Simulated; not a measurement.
# SiO₂: a line through an energy map, part 2 of 2

How does the energy of SiO₂ (P4_2/mnm, No. 136; 6 atoms in the cell) vary with amplitude of mode 4 (222 cm⁻¹), at amplitude of mode 5 (369 cm⁻¹) = −0.029 Å?

DFT PBE, scalar-relativistic, plane waves, PAW.

**8. Point (−0.056 Å, −0.029 Å)**

Input file input.yaml:

```yaml
crystal:
  lattice:
    - [4.2358788266, 0.0, 0.0]
    - [0.0, 4.2358788266, 0.0]
    - [0.0, 0.0, 2.6897743046]
  atoms:
    - { symbol: Si, position: [0.5, 0.5, 0.4892927819] }
    - { symbol: Si, position: [0.0, 0.0, 0.0107072181] }
    - { symbol: O, position: [0.6836979468, 0.7023276386, -0.0046584301] }
    - { symbol: O, position: [0.1836979468, 0.7976723614, 0.5046584301] }
    - { symbol: O, position: [0.3163020532, 0.2976723614, -0.0046584301] }
    - { symbol: O, position: [0.8163020532, 0.2023276386, 0.5046584301] }
basis:
  ecutwfc: 520.0
kpoints:
  mp_grid: { grid: [6, 6, 8] }
hamiltonian:
  xc: pbe
  pseudopotentials: { kind: paw, paw: { folder: soft_1 } }
scf:
  occupations: { method: gaussian, width: 0.05 }
output:
  forces: true
  stress: true
  eigenvalues: true
  write_density: true
  write_potential: true
  elf: true
  volumetric_format: npy
```

Command:

```
dft run input.yaml --threads 2 --pin off --max-ram 4096MiB --backend cpu --events-out ev --progress --plain --runs-dir out
```

The log of the run, cut to the lines that bear on the results:

```text
Warning: RAYON_NUM_THREADS=2 ignored (pool sized by the plan → 2); use --threads N
[...]
Pseudopotentials: kind: paw
Pseudopotential: Si, paw, valence charge 4, recommended cutoff 420 eV (normal), <dir>
Pseudopotential: O, paw, valence charge 6, recommended cutoff 420 eV (normal), <dir>
Functional definition: PBE
[...]
Crystal: 6 atoms, lattice volume = 48.262 Å³
Basis set: ecut = 520 eV, 1283 PW (Γ), exchange–correlation on 64×64×48 points (8 copies of the dense FFT grid, shifted against one another)
Bands: 22, of which v1, the nominal top of the filled ones, is band 16 counted from 1 (15 counted from 0)
Symmetry: 4 space group operations
Space group: P21212 (ITA 18), of the structure as read, at distance tolerance 3.6e-5 Å
k-points: 80 of 288 (time reversal used)
[...]
SCF iter   1: F=—  HF=-3549.152061 eV  |F-HF|=—  |Δ(HF+E_count)|=         —  Δρ=1.43e-1  dr2=8.08e0  ethr=3.10e-3  ⟨swp⟩=6.1  Hψ=9585  notcnv=0
[...]
SCF iter   7: F=-3547.024092 eV  HF=-3547.024092 eV  |F-HF|=2.79e-9  |Δ(HF+E_count)|=   1.13e-7  Δρ=3.68e-6  dr2=2.76e-9  ethr=3.13e-10  ⟨swp⟩=15.0  Hψ=14032  notcnv=0
[...]
SCF converged after 7 iterations
Free energy (F): -3547.024092 eV
[...]
E sigma→0 (E₀):  -3547.024092 eV
Fermi energy:    12.461604 eV
[...]
--- Forces (eV/Å), atoms counted from 1 ---
  atom   1  Si     0.00000000     0.00000000     0.40339127
  atom   2  Si     0.00000000     0.00000000    -0.40339127
  atom   3  O      0.11055956    -0.12274581     0.10140371
  atom   4  O      0.11055956     0.12274581    -0.10140371
  atom   5  O     -0.11055956     0.12274581     0.10140371
  atom   6  O     -0.11055956    -0.12274581    -0.10140371
[...]
--- Stress (GPa, compression-positive) ---
        2.270385       0.000000       0.000000
        0.000000      -2.587232       0.000000
        0.000000       0.000000      -0.197265
  P = ⅓ Tr σ = -0.1714 GPa (-1.714 kbar)
--- Band table (eV; the first three rows and the last of 80) ---
[... band rows left out ...]
[...]
```

Run time: 7.3 s. Hardware: 2 threads of AMD EPYC 7R43 (Zen 3), shared host; peak memory 0.45 GiB.

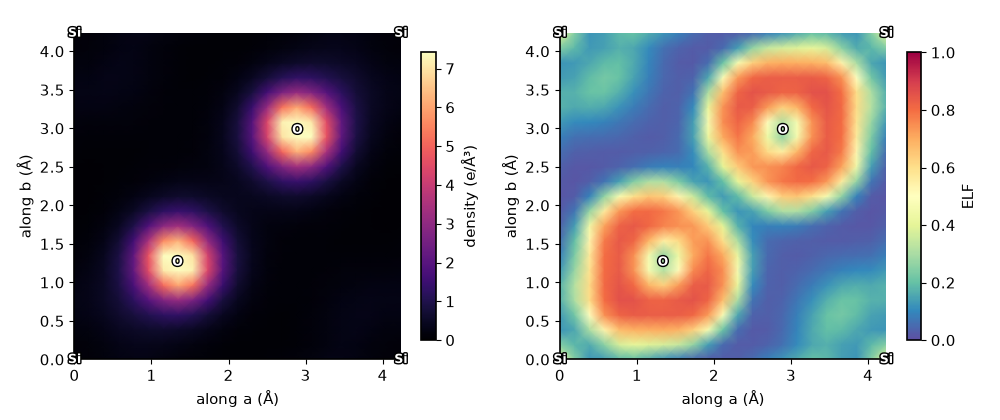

Density (left) and ELF (right) in a lattice plane of the grid's cell (edges 4.24 and 4.24 Å, at 0.011 of the third edge), which holds Si and O. Only atoms in the plane are labelled; the density scale stops at 7.41 e/Å³. Both are smooth fields of the valence electrons: close to the nuclei they are not physical.

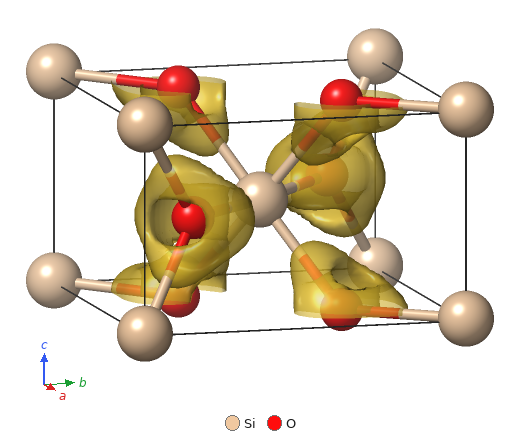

Surface of ELF = 0.80, drawn in one cell.

Outside the cores ELF peaks at 0.86 on the O–Si line, 0.7 Å from O; 0.86 beside O, off the lines to its neighbours, 0.6 Å from O.

That is 0.032 eV from the zero.

**9. Point (0.000 Å, −0.029 Å)**

Input file input.yaml:

```yaml
crystal:
  lattice:
    - [4.2358788266, 0.0, 0.0]
    - [0.0, 4.2358788266, 0.0]
    - [0.0, 0.0, 2.6897743046]
  atoms:
    - { symbol: Si, position: [0.5, 0.5, 0.4892927819] }
    - { symbol: Si, position: [0.0, 0.0, 0.0107072181] }
    - { symbol: O, position: [0.6930127927, 0.6930127927, -0.0046584301] }
    - { symbol: O, position: [0.1930127927, 0.8069872073, 0.5046584301] }
    - { symbol: O, position: [0.3069872073, 0.3069872073, -0.0046584301] }
    - { symbol: O, position: [0.8069872073, 0.1930127927, 0.5046584301] }
basis:
  ecutwfc: 520.0
kpoints:
  mp_grid: { grid: [6, 6, 8] }
hamiltonian:
  xc: pbe
  pseudopotentials: { kind: paw, paw: { folder: soft_1 } }
scf:
  occupations: { method: gaussian, width: 0.05 }
output:
  forces: true
  stress: true
  eigenvalues: true
```

Command:

```
dft run input.yaml --threads 2 --pin off --max-ram 4096MiB --backend cpu --events-out ev --progress --plain --runs-dir out
```

The log of the run, cut to the lines that bear on the results:

```text
Warning: RAYON_NUM_THREADS=2 ignored (pool sized by the plan → 2); use --threads N
[...]
[... 4 set-up lines as earlier in the session ...]
[...]
Crystal: 6 atoms, lattice volume = 48.262 Å³
Basis set: ecut = 520 eV, 1283 PW (Γ), exchange–correlation on 64×64×48 points (8 copies of the dense FFT grid, shifted against one another)
Bands: 22, of which v1, the nominal top of the filled ones, is band 16 counted from 1 (15 counted from 0)
Symmetry: 8 space group operations
Space group: P-421m (ITA 113), of the structure as read, at distance tolerance 3.6e-5 Å
k-points: 50 of 288 (time reversal used)
[...]
SCF iter   1: F=—  HF=-3549.175221 eV  |F-HF|=—  |Δ(HF+E_count)|=         —  Δρ=1.43e-1  dr2=8.10e0  ethr=3.10e-3  ⟨swp⟩=6.1  Hψ=5962  notcnv=0
[...]
SCF converged after 7 iterations
Free energy (F): -3547.042284 eV
[...]
E sigma→0 (E₀):  -3547.042284 eV
Fermi energy:    12.481996 eV
[...]
--- Forces (eV/Å), atoms counted from 1 ---
  atom   1  Si     0.00000000    -0.00000000     0.40564387
  atom   2  Si     0.00000000     0.00000000    -0.40564387
  atom   3  O      0.00638894     0.00638894     0.10093429
  atom   4  O      0.00638894    -0.00638894    -0.10093429
  atom   5  O     -0.00638894    -0.00638894     0.10093429
  atom   6  O     -0.00638894     0.00638894    -0.10093429
[...]
--- Stress (GPa, compression-positive) ---
        0.098802       0.000000       0.000000
        0.000000       0.098802      -0.000000
        0.000000      -0.000000       0.044812
  P = ⅓ Tr σ = 0.0808 GPa (0.808 kbar)
--- Band table (eV; the first three rows and the last of 50) ---
  k-point 0: bands = ["-12.2326", "-8.7839", "-8.7839", "-8.6120", "-0.6354", "3.7393", "3.7393", "4.0357", "4.7623", "5.0211", "6.9534", "6.9534", "7.4623", "9.1079", "9.1079", "9.9593", "15.0047", "16.6007", "18.2771", "18.2771", "21.0640"]
[...]
```

Wall time 3.6 s (2 threads of AMD EPYC 7R43 (Zen 3), shared host); peak memory 0.41 GiB.

Energy on the map's scale: 0.014 eV.

**10. The line in numbers**

What follows sums up all 2 parts.

| amplitude of mode 4 (222 cm⁻¹), largest displacement (Å) | step | energy (eV) | slope (eV per Å) | pressure (GPa) | band gap on the k-mesh (eV) | largest force on an atom (eV/Å) |
| --- | --- | --- | --- | --- | --- | --- |
| −0.279 | 3 | 0.599 | −5.1 | −4.95 | 5.034 | 1.36 |
| −0.223 | 4 | 0.357 | −3.6 | −3.44 | 5.190 | 0.94 |
| −0.167 | 5 | 0.194 | −2.4 | −2.03 | 5.154 | 0.62 |
| −0.112 | 7 | 0.090 | −1.4 | −0.90 | 5.098 | 0.40 |
| −0.056 | 8 | 0.032 | −0.7 | −0.17 | 5.059 | 0.40 |
| 0.000 | 9 | 0.014 | 0.0 | 0.08 | 5.045 | 0.41 |
| 0.056 | – | 0.032 | 0.7 | −0.17 | 5.059 | 0.40 |
| 0.112 | – | 0.090 | 1.4 | −0.90 | 5.098 | 0.40 |
| 0.167 | – | 0.194 | 2.4 | −2.03 | 5.154 | 0.62 |
| 0.223 | – | 0.357 | 3.6 | −3.44 | 5.190 | 0.94 |
| 0.279 | – | 0.599 | 5.1 | −4.95 | 5.034 | 1.36 |

Energies count from the relaxed high-symmetry cell. Rows without a step come from runs not printed here or follow by symmetry. Slopes come from the forces (and the stress, where the cell changes), not from differences of energies.

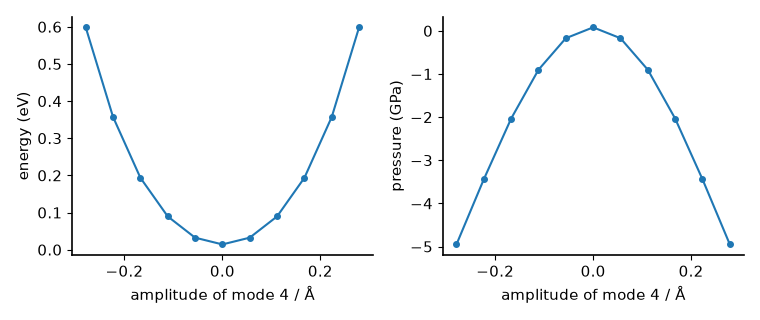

Energy and pressure along the line.

| run | outcome |
| --- | --- |
| step 6, run with occupations.method cold, occupations.width 0.005, ecutwfc left out (against step 5) | +2.1 meV/atom |

**Reading.** The lowest point computed on the line is at 0.000 Å, 0.014 eV from the zero. Energies and slopes round the minimum, fitted together, put the minimum at 0.0000 Å, with a curvature of about 12 eV per Å². The highest point computed, at −0.279 Å, lies 0.584 eV above the lowest. This is one cut through a surface in two coordinates; the map's lowest point lies off it. With the other coordinates free, the energies away from the reference would be the same or lower.

The gaps are Kohn-Sham values of a semilocal functional, not quasiparticle or optical gaps. Such gaps usually fall short of the measured ones.
